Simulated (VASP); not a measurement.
# InSe: electron bands

InSe in the trigonal space group R3m; a = 4.043 Å and c = 25.913 Å. These bands were taken from an r²SCAN calculation by VASP (7 × 7 × 7 k-points). Zero is the top of the valence band.

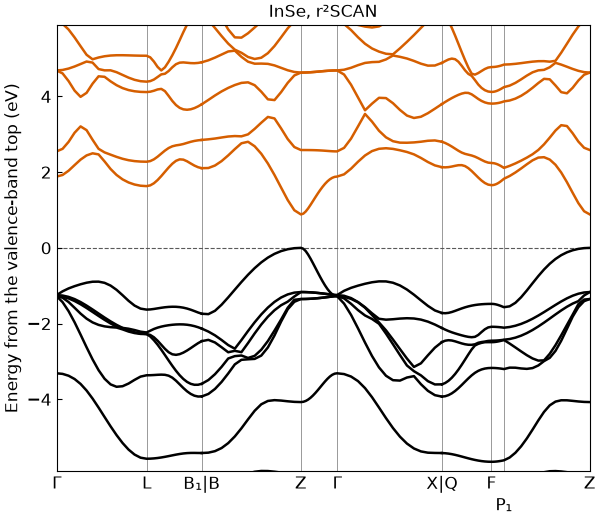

Both band edges lie at Z on this path. The gap is 0.88 eV and direct on this path, to within 0.01 eV. The uppermost set of filled bands, six in number, spans 5.7 eV on these lines. The run leaves out spin–orbit coupling, which for In splits and shifts bands noticeably.

| point | highest filled (eV) | lowest empty (eV) | difference (eV) |
| --- | --- | --- | --- |
| Γ | −1.25 | 1.88 | 3.13 |
| L | −1.63 | 1.63 | 3.26 |
| B₁ | −1.74 | 2.11 | 3.85 |
| B | −1.74 | 2.11 | 3.85 |
| Z | 0.00 | 0.88 | 0.88 |
| X | −1.72 | 2.13 | 3.85 |
| Q | −1.72 | 2.13 | 3.85 |
| F | −1.48 | 1.66 | 3.14 |
| P₁ | −1.57 | 1.83 | 3.39 |

Measured cost: 3.1 min on 4 MPI ranks of Intel Xeon 6975P-C (Granite Rapids), shared host (VASP, SCF and bands, r2SCAN, InSe, 4 atoms, k-mesh 7×7×7, cutoff 400 eV).
